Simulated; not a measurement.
# ZrRu: vibrational heat capacity

ZrRu in the cubic space group Pm3̄m, with a = 3.232 Å. The phonons behind the curve were computed with PBEsol by density-functional perturbation theory on 4 × 4 × 4 wavevectors (a plane-wave cutoff of 420 eV and 16 × 16 × 16 k-points), at the computed lattice constants.

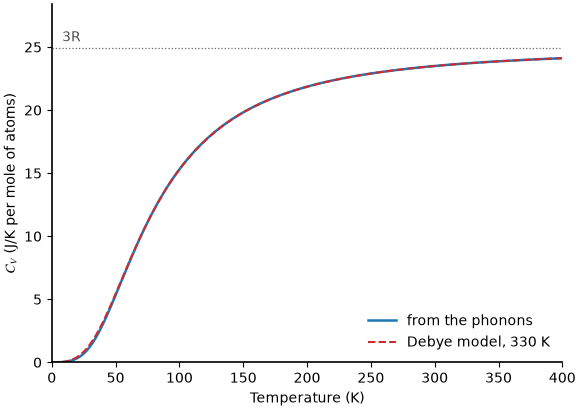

At 300 K the heat capacity is 23.5 J/K per mole of atoms, 94 % of the classical 3R = 24.9. Half of 3R is reached at 82 K and 90 % at 225 K. The highest phonon frequency is 279 cm⁻¹, which corresponds to 401 K: far below that temperature the stiffest modes are hardly excited. The dashed line is a Debye model with 330 K, taken from the second moment of the spectrum. It departs most near 32 K, where it is 0.2 J/K higher than the sum over the computed modes. All of this is harmonic, at constant volume.

The run (DFPT phonons, PBEsol, ZrRu, 2 atoms, k-mesh 16×16×16, cutoff 420 eV, q-mesh 4×4×4) took 10 min on 4 threads of Arm Neoverse V1, shared host.
